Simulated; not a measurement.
# Phonons of Sc₃InC under compression and expansion

Sc₃InC (space group Pm3̄m, No. 221), with a = 4.502 Å. Phonons computed with PBEsol in the unnamed code at this volume V and at 0.97 and 1.03 V.

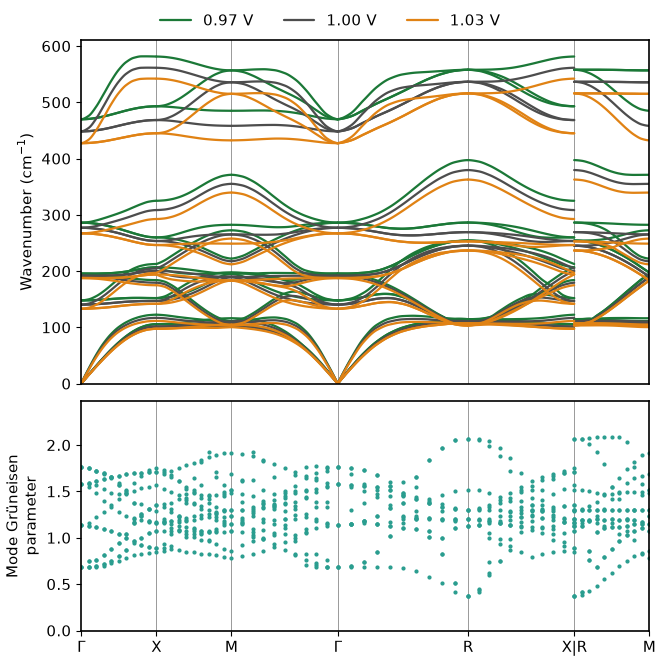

From 97 to 103 % of the volume the highest frequency goes from 582 cm⁻¹ to 542 cm⁻¹. Every branch softens as the crystal expands. The lower panel gives the mode Grüneisen parameters, −d ln ω / d ln V, one dot for each branch and wavevector. Their median on this path is 1.23.

The structure is taken as given: this run doesn't tell whether it is the form that the compound takes at room conditions.

Measured cost of this study's runs, whether or not they are used above (unnamed code, PBEsol, Sc3InC, 5 atoms, cutoff 420 eV), all on 4 threads of Arm Neoverse V1, shared host:

| run | k-mesh | q-mesh | runs | wall time |
| --- | --- | --- | --- | --- |
| SCF | 4×4×4 | – | 1 | 1.2 s |
| cell relaxation | 8×8×8 | – | 2 | 5.1 to 8.6 s each |
| DFPT phonons | 8×8×8 | – | 1 | 53 s |
| DFPT phonons | 8×8×8 | 4×4×4 | 3 | 21 to 22 min each |
| SCF | 8×8×8 | – | 2 | 1.9 to 2.2 s each |
